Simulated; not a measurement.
**AlGeH2+ (triplet): correlated methods under varied settings**

What do other methods and options give for AlGeH2+ (triplet) at this geometry, and how long do they take?

Method: the settings change from run to run; program: unnamed code, Gaussian basis.

28 further runs of the same task are left out: 2 for a known fault of the program, 15 that didn't finish, 11 set aside as unsound or not needed. Runs told in other sessions of the task aren't counted.

### Step 1. What is computed

The geometry is a PBE0/def2-TZVP stationary point (not a proven minimum) of the parent state, kept for this charge and spin. No spin-orbit coupling is included. The filled d shell of Ge may be among the frozen orbitals whatever the setting's name suggests.

4 atoms, charge 1, spin multiplicity 3.

Atoms are counted from 1 here; the program's logs count them from 0.

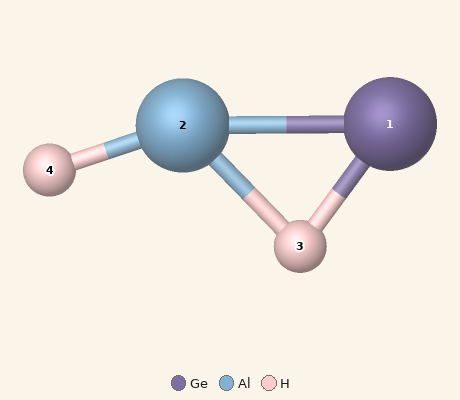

The structure; germanium purple, aluminium light blue, hydrogen pink; atoms are numbered from 1 in the order of the file.

### Step 2. HF (ROHF)/6-31G

Input file in.yaml:

```yaml
crystal:
  periodic: [false, false, false]
  atoms:
    - {symbol: Ge, position_ang: [0.000000, 0.003318, 0.673029]}
    - {symbol: Al, position_ang: [0.000000, -0.073496, -1.676950]}
    - {symbol: H, position_ang: [0.000000, 1.354593, -0.403542]}
    - {symbol: H, position_ang: [0.000000, 0.373709, -3.209907]}
basis:
  gaussian: {orbitals: 6-31G}
total_charge: 1
magnetization: {spin_polarized: false, initial_magnetization: 2}
hamiltonian: {xc: hf, pseudopotentials: {relativity: scalar}}
output: {orbitals: {seedname: orbitals}}
```

The run is started by

```sh
$ dft run in.yaml --threads 1 --pin off --events-out ev --progress --plain --max-ram 2393MiB
```

The log of the run:

```text
Functional definition: HF
  name "HF"
  cite "Fock, Z. Phys. 61, 126 (1930) doi:10.1007/BF01340294"
  parent pbe
  exchange = exact_x
  correlation = 0
455 factors; integrals over basis functions are off by at most 2.3e-4 eV
mean field evaluation 1: about -63551.4407 eV, gradient 9.4e0 eV
mean field evaluation 2: about -63551.4901 eV, gradient 9.5e0 eV
mean field evaluation 4: about -63552.1097 eV, gradient 1.7e0 eV
mean field evaluation 8: about -63552.1389 eV, gradient 1.7e-1 eV
mean field evaluation 16: about -63518.7118 eV, gradient 7.5e1 eV
mean field evaluation 32: about -63550.4031 eV, gradient 5.2e0 eV
mean field evaluation 64: about -63550.3638 eV, gradient 7.5e-1 eV
mean field -63552.14246408 eV, -2335.4981583658 hartree, gradient 2.5e-5 eV, S^2 2.000000; 0 other end points of the search recorded, 0 dependent functions left out
reference -63552.14246408 eV, -2335.4981583658 hartree; 24, 22 occupied and 22, 24 virtual orbitals, 455 factors
Total energy: -63552.14246408 eV, -2335.4981583658 hartree
Relativity: scalar
```

Run time: 0.81 s. Hardware: 1 thread of Arm Neoverse V1, shared host.

### Step 3. CASSCF(8,6)/def2-SVP

in.yaml, as its differences from that of step 2:

```diff
@@ -8,6 +8,6 @@
 basis:
-  gaussian: {orbitals: 6-31G}
+  gaussian: {orbitals: def2-SVP}
 total_charge: 1
 magnetization: {spin_polarized: false, initial_magnetization: 2}
-hamiltonian: {xc: hf, pseudopotentials: {relativity: scalar}}
-output: {orbitals: {seedname: orbitals}}
+correlation: {active_space: {window: {electrons: 8, orbitals: 6}, states: [{multiplicity: 3, weights: [1, 1]}, {multiplicity: 5, weights: [1]}]}}
+output: {forces: true}
```

The command is unchanged.

The log of the run:

```text
Functional definition: HF
  name "HF"
  cite "Fock, Z. Phys. 61, 126 (1930) doi:10.1007/BF01340294"
  parent pbe
  exchange = exact_x
  correlation = 0
975 factors; integrals over basis functions are off by at most 1.9e-7 eV
mean field evaluation 1: about -63068.9349 eV, gradient 9.0e0 eV
mean field evaluation 2: about -63068.9502 eV, gradient 9.0e0 eV
mean field evaluation 4: about -63069.7027 eV, gradient 1.7e0 eV
mean field evaluation 8: about -63069.7219 eV, gradient 1.0e-1 eV
mean field evaluation 16: about -63069.4802 eV, gradient 3.6e0 eV
mean field -63069.72249643 eV, -2317.7695515504 hartree, gradient 1.4e-6 eV, S^2 2.000000; 2 other end points of the search recorded, 0 dependent functions left out
reference -63069.72249643 eV, -2317.7695515504 hartree; 24, 22 occupied and 36, 38 virtual orbitals, 975 factors
state -63069.92930193 eV, -2317.7771515122 hartree
state -63068.13388961 eV, -2317.7111713266 hartree
state -63065.61667692 eV, -2317.6186654665 hartree
the calculation of the forces begins
Total energy: -63067.89328949 eV, -2317.7023294351 hartree
Atom 0 at     0.000000     0.003318     0.673029 Å, force    -0.000000     0.641552     1.835318 eV/Å
Atom 1 at     0.000000    -0.073496    -1.676950 Å, force    -0.000000    -0.046019    -2.684638 eV/Å
Atom 2 at     0.000000     1.354593    -0.403542 Å, force     0.000000    -0.610577     0.189888 eV/Å
Atom 3 at     0.000000     0.373709    -3.209907 Å, force     0.000000     0.015045     0.659432 eV/Å
Dipole moment:     0.000000    -0.054930    -0.578803 e Å
```

Run time: 4.7 s. Hardware: 1 thread of Arm Neoverse V1, shared host.

From the report: 225 determinants; active occupations (of the averaged states) 2.00, 1.99, 1.34, 1.29, 1.00, 0.38.

### Step 4. CCSD on ROHF/def2-SVPD

Input file in.yaml:

```yaml
crystal:
  periodic: [false, false, false]
  atoms:
    - {symbol: Ge, position_ang: [0.000000, 0.003318, 0.673029]}
    - {symbol: Al, position_ang: [0.000000, -0.073496, -1.676950]}
    - {symbol: H, position_ang: [0.000000, 1.354593, -0.403542]}
    - {symbol: H, position_ang: [0.000000, 0.373709, -3.209907]}
basis:
  gaussian: {orbitals: def2-SVPD}
total_charge: 1
magnetization: {spin_polarized: false, initial_magnetization: 2}
correlation: {method: ccsd, electrons: outside_noble_gas, diis_vectors: 4}
```

The command is unchanged.

The log of the run:

```text
Functional definition: HF
  name "HF"
  cite "Fock, Z. Phys. 61, 126 (1930) doi:10.1007/BF01340294"
  parent pbe
  exchange = exact_x
  correlation = 0
739 factors; integrals over basis functions are off by at most 8.9e-4 eV
mean field evaluation 1: about -63069.0230 eV, gradient 9.2e0 eV
mean field evaluation 2: about -63069.0273 eV, gradient 9.2e0 eV
mean field evaluation 4: about -63069.8321 eV, gradient 1.7e0 eV
mean field evaluation 8: about -63069.8524 eV, gradient 1.3e-1 eV
mean field evaluation 16: about -63069.7313 eV, gradient 3.7e0 eV
mean field evaluation 32: about -63069.8509 eV, gradient 3.9e-1 eV
mean field evaluation 64: about -63067.1773 eV, gradient 1.4e-2 eV
mean field evaluation 96: about -63067.8506 eV, gradient 1.1e-3 eV
mean field -63069.85360836 eV, -2317.7743698251 hartree, gradient 1.6e-6 eV, S^2 2.000000; 4 other end points of the search recorded, 0 dependent functions left out
mean field evaluation 128: about -63070.0197 eV, gradient 1.8e-1 eV
determinant -63069.85360836 eV, -2317.7743698251 hartree, with singles and doubles -63073.99332880 eV, -2317.9265017453 hartree
determinant -63067.85060328 eV, -2317.7007607461 hartree, with singles and doubles -63072.14995539 eV, -2317.8587590219 hartree
determinant -63067.17731115 eV, -2317.6760177168 hartree, with singles and doubles -63071.17746755 eV, -2317.8230207530 hartree
19 core orbitals not correlated: weight in the atoms' cores, before any rotation towards them, 1.000 or more for the frozen orbitals, at most 0.000 for the correlated occupied ones
reference -63069.85360836 eV, -2317.7743698251 hartree; 5, 3 occupied and 54, 56 virtual orbitals, 739 factors
second order -3.19999291 eV of doubles, -0.07019190 eV of singles
cycle   1  -4.10559584 eV  change   -1.2e-1 eV  update   1.7e-2
cycle   2  -4.11091519 eV  change   -5.3e-3 eV  update   5.4e-3
cycle   3  -4.11302609 eV  change   -2.1e-3 eV  update   2.5e-3
cycle   4  -4.11439579 eV  change   -1.4e-3 eV  update   1.5e-3
cycle   5  -4.11493610 eV  change   -5.4e-4 eV  update   9.9e-4
cycle   6  -4.11507207 eV  change   -1.4e-4 eV  update   4.8e-4
cycle   7  -4.11506542 eV  change    6.7e-6 eV  update   2.3e-4
cycle   8  -4.11499773 eV  change    6.8e-5 eV  update   1.1e-4
cycle   9  -4.11497534 eV  change    2.2e-5 eV  update   4.9e-5
cycle  10  -4.11496919 eV  change    6.2e-6 eV  update   2.1e-5
cycle  11  -4.11497310 eV  change   -3.9e-6 eV  update   8.5e-6
Total energy: -63073.96858147 eV, -2317.9255922975 hartree
```

It took 6.5 s on 1 thread of Arm Neoverse V1, shared host.

From the report: correlation -4.1150 eV; T1 0.029; largest double amplitude 0.04.

### Step 5. CCSD(T)/cc-pVDZ

in.yaml, as its differences from that of step 4:

```diff
@@ -8,5 +8,6 @@
 basis:
-  gaussian: {orbitals: def2-SVPD}
+  gaussian: {orbitals: cc-pVDZ}
 total_charge: 1
-magnetization: {spin_polarized: false, initial_magnetization: 2}
-correlation: {method: ccsd, electrons: outside_noble_gas, diis_vectors: 4}
+magnetization: {spin_polarized: true, initial_magnetization: 2}
+hamiltonian: {xc: {name: B3LYP}}
+correlation: {method: ccsd_t, electrons: outside_noble_gas}
```

The command is unchanged.

The log of the run:

```text
Functional definition: B3LYP
  name "B3LYP"
  cite "Stephens, Devlin, Chabalowski & Frisch, J. Phys. Chem. 98, 11623 (1994) doi:10.1021/j100096a001"
  cite "Becke, Phys. Rev. A 38, 3098 (1988) doi:10.1103/PhysRevA.38.3098"
  cite "Lee, Yang & Parr, Phys. Rev. B 37, 785 (1988) doi:10.1103/PhysRevB.37.785"
  cite "Vosko, Wilk & Nusair, Can. J. Phys. 58, 1200 (1980) doi:10.1139/p80-159"
  parameter a0 = 0.2
  parameter ax = 0.72
  parameter ac = 0.81
  exchange = (1 - a0 - ax)*slater_x + ax*b88_x + a0*exact_x
  correlation = (1 - ac)*vwn_rpa_c + ac*lyp_c
596 factors; integrals over basis functions are off by at most 1.1e-3 eV
mean field evaluation 1: about -63137.5508 eV, gradient 1.1e1 eV
mean field evaluation 2: about -63137.5750 eV, gradient 1.0e1 eV
mean field evaluation 4: about -63138.6541 eV, gradient 9.3e-1 eV
mean field evaluation 8: about -63138.6649 eV, gradient 2.7e-2 eV
mean field evaluation 16: about -63138.6649 eV, gradient 1.2e-4 eV
mean field -63138.66493828 eV, -2320.3031395576 hartree, gradient 8.4e-6 eV, S^2 2.005161; 0 other end points of the search recorded, 0 dependent functions left out
19 core orbitals not correlated: weight in the atoms' cores, before any rotation towards them, 0.999 or more for the frozen orbitals, at most 0.000 for the correlated occupied ones
reference -63077.85512355 eV, -2318.0684200845 hartree; 5, 3 occupied and 31, 33 virtual orbitals, 596 factors
second order -3.22396858 eV of doubles, -0.21110047 eV of singles
cycle   1  -3.94642991 eV  change   -5.1e-1 eV  update   6.5e-2
cycle   2  -4.14107986 eV  change   -1.9e-1 eV  update   2.4e-2
cycle   3  -4.16263229 eV  change   -2.2e-2 eV  update   9.3e-3
cycle   4  -4.16517961 eV  change   -2.5e-3 eV  update   5.2e-3
cycle   5  -4.16515871 eV  change    2.1e-5 eV  update   2.9e-3
cycle   6  -4.16487196 eV  change    2.9e-4 eV  update   1.7e-3
cycle   7  -4.16523384 eV  change   -3.6e-4 eV  update   9.5e-4
cycle   8  -4.16538147 eV  change   -1.5e-4 eV  update   4.6e-4
cycle   9  -4.16521902 eV  change    1.6e-4 eV  update   1.9e-4
cycle  10  -4.16523797 eV  change   -1.9e-5 eV  update   8.3e-5
cycle  11  -4.16524090 eV  change   -2.9e-6 eV  update   3.4e-5
cycle  12  -4.16523750 eV  change    3.4e-6 eV  update   1.1e-5
cycle  13  -4.16523246 eV  change    5.0e-6 eV  update   4.5e-6
perturbative correction -0.13938508 eV, -0.0051223073 hartree
Total energy: -63082.15974109 eV, -2318.2266118615 hartree
```

Run time: 3.6 s. Hardware: 1 thread of Arm Neoverse V1, shared host.

From the report: ⟨S²⟩ of the determinant 2.005 (pure triplet: 2.00); correlation -4.3046 eV; T1 0.029; largest double amplitude 0.06. The orbitals are Kohn-Sham ones, so correlation energy and T1 don't compare with those on Hartree-Fock orbitals.

### Step 6. MP2 on ROHF/cc-pVDZ

in.yaml, as its differences from that of step 5:

```diff
@@ -10,4 +10,3 @@
 total_charge: 1
-magnetization: {spin_polarized: true, initial_magnetization: 2}
-hamiltonian: {xc: {name: B3LYP}}
-correlation: {method: ccsd_t, electrons: outside_noble_gas}
+magnetization: {spin_polarized: false, initial_magnetization: 2}
+correlation: {method: mp2, electrons: valence}
```

Launched as before.

The log of the run:

```text
Functional definition: HF
  name "HF"
  cite "Fock, Z. Phys. 61, 126 (1930) doi:10.1007/BF01340294"
  parent pbe
  exchange = exact_x
  correlation = 0
596 factors; integrals over basis functions are off by at most 1.1e-3 eV
mean field evaluation 1: about -63077.4375 eV, gradient 8.6e0 eV
mean field evaluation 2: about -63077.4427 eV, gradient 8.6e0 eV
mean field evaluation 4: about -63078.2349 eV, gradient 1.1e0 eV
mean field evaluation 8: about -63078.2524 eV, gradient 9.0e-3 eV
mean field evaluation 16: about -63078.2135 eV, gradient 6.1e-1 eV
mean field -63078.25238700 eV, -2318.0830192472 hartree, gradient 2.7e-6 eV, S^2 2.000000; 2 other end points of the search recorded, 0 dependent functions left out
mean field evaluation 32: about -63078.4128 eV, gradient 1.7e-4 eV
14 core orbitals not correlated: weight in the atoms' cores, before any rotation towards them, 1.000 or more for the frozen orbitals, at most 0.000 for the correlated occupied ones
reference -63078.25238700 eV, -2318.0830192472 hartree; 10, 8 occupied and 31, 33 virtual orbitals, 596 factors
second order -3.54673696 eV of doubles, -0.07163911 eV of singles
Total energy: -63081.87076308 eV, -2318.2159921154 hartree
```

Wall time 1.7 s (1 thread of Arm Neoverse V1, shared host).

### Step 7. HF (UHF)/cc-pVDZ

in.yaml, as its differences from that of step 6:

```diff
@@ -10,3 +10,4 @@
 total_charge: 1
-magnetization: {spin_polarized: false, initial_magnetization: 2}
-correlation: {method: mp2, electrons: valence}
+magnetization: {spin_polarized: true, initial_magnetization: 2}
+hamiltonian: {xc: hf}
+output: {forces: true, orbitals: {seedname: orbitals}}
```

Same command.

The log of the run:

```text
Functional definition: HF
  name "HF"
  cite "Fock, Z. Phys. 61, 126 (1930) doi:10.1007/BF01340294"
  parent pbe
  exchange = exact_x
  correlation = 0
596 factors; integrals over basis functions are off by at most 1.1e-3 eV
mean field evaluation 1: about -63077.4456 eV, gradient 7.5e0 eV
mean field evaluation 2: about -63077.4511 eV, gradient 7.5e0 eV
mean field evaluation 4: about -63078.3699 eV, gradient 1.1e0 eV
mean field evaluation 8: about -63078.4128 eV, gradient 1.3e-2 eV
mean field evaluation 16: about -63078.1777 eV, gradient 1.2e0 eV
mean field evaluation 32: about -63078.3970 eV, gradient 4.2e-1 eV
mean field -63078.41277180 eV, -2318.0889132798 hartree, gradient 2.6e-5 eV, S^2 2.036809; 2 other end points of the search recorded, 0 dependent functions left out
the calculation of the forces begins
reference -63078.41277180 eV, -2318.0889132798 hartree; 24, 22 occupied and 31, 33 virtual orbitals, 596 factors
Total energy: -63078.41277180 eV, -2318.0889132798 hartree
Atom 0 at     0.000000     0.003318     0.673029 Å, force    -0.000000    -0.270484     1.043054 eV/Å
Atom 1 at     0.000000    -0.073496    -1.676950 Å, force     0.000000     1.222025    -1.012461 eV/Å
Atom 2 at     0.000000     1.354593    -0.403542 Å, force    -0.000000    -0.463705    -0.555340 eV/Å
Atom 3 at     0.000000     0.373709    -3.209907 Å, force     0.000000    -0.487837     0.524747 eV/Å
Dipole moment:     0.000000    -0.123299    -0.741110 e Å
```

Run time: 2.2 s. Hardware: 1 thread of Arm Neoverse V1, shared host.

From the report: ⟨S²⟩ of the determinant 2.037 (pure triplet: 2.00).

### Step 8. The runs in one table

Where basis and cores are those of an earlier UCCSDT(Q)/cc-pVDZ run (-63082.4175 eV), and the records show the same count of frozen orbitals and kind of state, the miss against it is given; a blank cell means that this couldn't be shown.

```tsv
level	correlated	functions	energy (eV)	from UCCSDT(Q) (meV)	time
HF (ROHF)/6-31G (relativity set)		46	-63552.1425		0.81 s
CASSCF(8,6)/def2-SVP (mean of several states)		60	-63067.8933		4.7 s
CCSD on ROHF/def2-SVPD	outside noble gas	78	-63073.9686		6.5 s
CCSD(T)/cc-pVDZ (on B3LYP orbitals)	outside noble gas	55	-63082.1597	257.8	3.6 s
MP2 on ROHF/cc-pVDZ	valence	55	-63081.8708		1.7 s
HF (UHF)/cc-pVDZ		55	-63078.4128	4004.8	2.2 s
```

### Step 9. Summary of results

| quantity | value |
| --- | --- |
| runs | 6 |
| quickest | HF (ROHF)/6-31G (relativity set), 0.81 s |
| slowest | CCSD on ROHF/def2-SVPD, 6.5 s |

In words: Total energies in different bases, with other cores or another treatment of relativity can't be set against each other. «valence» and «outside noble gas» are the program's key words; the logs give how many orbitals each freezes, and for Ga to Kr the 3d shell needn't follow the word's plain sense. CCSD on ROHF/def2-SVPD took 8 times as long as HF (ROHF)/6-31G (relativity set); the jobs differ in more than the method. Hartree-Fock, CASSCF and CASCI lack dynamic correlation by design. Cores frozen from Kohn-Sham orbitals shift the total energy.
